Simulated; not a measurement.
**Optical response of C**

Aim: the dielectric function of C, and the optical constants that follow from it.

Main program and level: unnamed code; DFT, PBE, plane-wave PAW, default files, scalar-relativistic, independent-particle optical response without local fields.

## 1. The starting structure

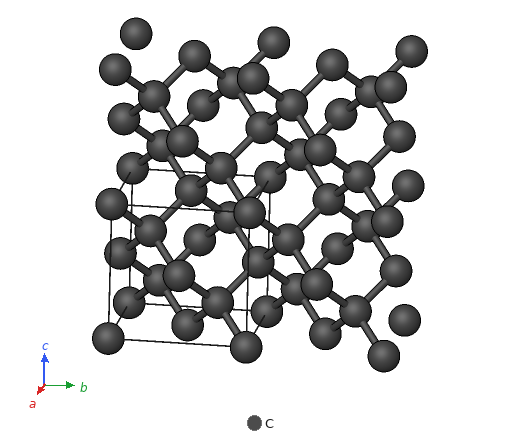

The cell as given, slightly off an axis (carbon dark grey). 1×2×2 cells are drawn. This picture shows the conventional cell, with its axes. Bonds to atoms that aren't drawn are left out. Some periodic images of atoms are drawn too.

## 2. Ground state and bands

The self-consistent density comes first; it also tells whether there is a gap, which decides the occupations and the need for a Drude term.

This step: DFT, PBE, plane-wave PAW, default files, scalar-relativistic, ground state.

File input.yaml:

```yaml
crystal:
  lattice:
    - [0.0, 1.78337, 1.78337]
    - [1.78337, 0.0, 1.78337]
    - [1.78337, 1.78337, 0.0]
  atoms:
    - { symbol: C, position: [0.75, 0.75, 0.75] }
    - { symbol: C, position: [0.5, 0.5, 0.5] }
kpoints:
  mp_grid: { grid: [11, 11, 11] }
  band_path:
    path:
      - [[0.0, 0.0, 0.0], [0.5, 0.0, 0.5], [0.5, 0.25, 0.75], [0.375, 0.375, 0.75], [0.0, 0.0, 0.0], [0.5, 0.5, 0.5], [0.625, 0.25, 0.625], [0.5, 0.25, 0.75], [0.5, 0.5, 0.5], [0.375, 0.375, 0.75]]
      - [[0.625, 0.25, 0.625], [0.5, 0.0, 0.5]]
    npoints: 7
scf:
  occupations: { method: fermi_dirac, width: 0.05 }
  n_extra_bands: 6
hamiltonian:
  xc: pbe
  pseudopotentials: { kind: paw }
output:
  forces: true
  stress: true
  populations: true
  write_bands: true
  write_density: true
  write_potential: true
  elf: true
  volumetric_format: npy
```

Command:

```sh
dft run input.yaml --threads 4 --pin off --max-ram 8192MiB --backend cpu --events-out ev --progress --plain --runs-dir out
```

Planned after this: spectrum. Settings of the main run: response mesh 14×14×14, line width 0.1 eV, cutoff 420 eV, fixed occupations.

**Question.** What will these runs give for the gap on the path; least direct gap on the path; and electronic dielectric constant ε∞, mean over x, y and z?

Light drives vertical transitions, so the absorption sets in only above the least direct gap, 5.59 eV, apart from the broadening. At this level (PBE, independent particles) C has ε∞ = 5.96 and n = 2.45 at 1550 nm; absorption sets in near 5.6 eV, and Im ε peaks at 11.1 eV. The gap is indirect (4.14 eV), so absorption without phonons can begin only at the direct gap of 5.59 eV.

| Quantity | Value |
| --- | --- |
| gap on the path | 4.14 eV |
| least direct gap on the path | 5.59 eV |
| electronic dielectric constant ε∞, mean over x, y and z (by symmetry where fewer were run) (independent particles) | 5.96 |
| absorption onset, first axis (α over 10⁴ cm⁻¹, or the direct gap if that lies higher) | 5.59 eV |
| main peak of Im epsilon, first axis | 11.1 eV |

Lines 0.1 eV wide carry a tail of absorption under the direct gap, past the threshold already at 5.53 eV. Absorption passes 10⁴ cm⁻¹ from the direct gap on, 5.59 eV, in the ultraviolet, so the visible is passed. The f-sum over the summed bands holds 6.9 of the cell's 8 electrons outside the frozen cores, 2 of which lie in bands more than 12 eV below the Fermi level, whose transitions come at higher energies. Up to 20 eV the strength has a mean oscillator energy of 11.5 eV, close to the main peak. A film 1 µm thick would pass 69 % of daylight and look colourless, dimmed by reflection in transmission (x = 0.314, y = 0.330). Excitons and phonon-assisted transitions are missing, and so are local fields; PBE gaps are as a rule too small, which pulls the onset down and ε∞ up. In the base run ε includes the program's bounded estimate of what the bands above those summed add.

Wall times of the underlying runs (PBE, C, 2 atoms, k-mesh 11×11×11, cutoff 420 eV), all on 4 threads of Arm Neoverse V2, shared host:

| run | dense mesh | wall time |
| --- | --- | --- |
| SCF and bands | – | 0.31 s |
| SCF and optical response | 14×14×14 | 2 s |

[Logs are printed without paths, hosts, clocks, repeated set-up lines and the standing remarks that a program may print on its own settings, such as how far it seeks lower states.]

[Hosts, paths, dates, database ids (printed as entryN), source tags and the programs' standing remarks are cut or masked in the printed files.]
